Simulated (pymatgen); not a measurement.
# NaAlI₄: powder lines of still and of vibrating atoms

NaAlI₄, orthorhombic, space group Pnma (No. 62); a = 15.051 Å, b = 8.130 Å and c = 8.098 Å. The lines were computed for X-rays of 0.4592 Å by kinematic theory, once with the atoms at rest and then with B factors that average 1.14 Å², 2.28 Å² and 4.56 Å². Each pattern is scaled to its strongest line; the right panel compares each line with its height for atoms at rest, relative to the line at the lowest angle.

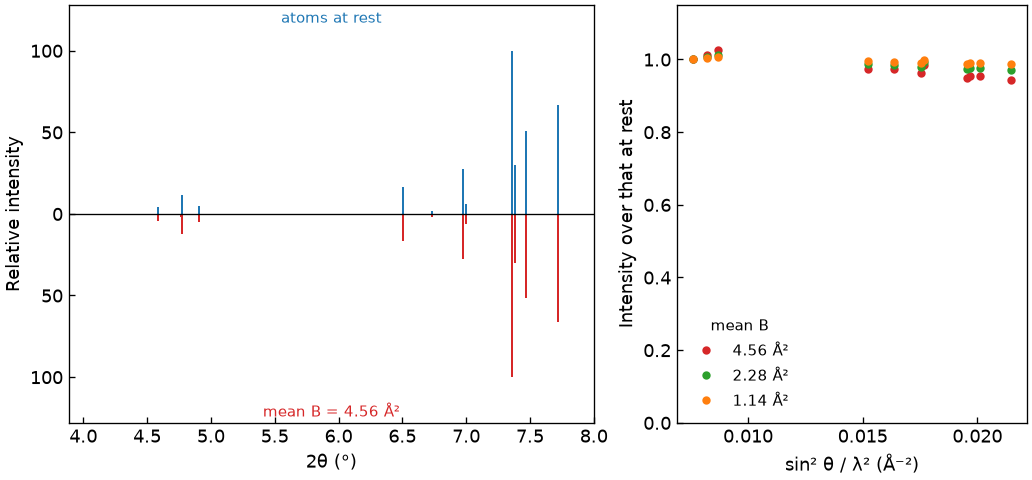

Thermal motion leaves every line where it is and weakens it by exp(−2B sin² θ/λ²), the more the higher the angle. (401) at 7.72°, the line at the highest angle that all runs share, keeps 94 % of its intensity when B averages 4.56 Å², measured against (011) at 4.59°. The formula with that mean B gives 88 %. The difference comes from the atoms' unlike B factors, which weigh differently in each line.

Wall times of the underlying runs (pymatgen, X-ray powder pattern, NaAlI4): 4 runs, 2 to 3 s each, on 1 thread of Intel Xeon 6975P-C (Granite Rapids), shared host.
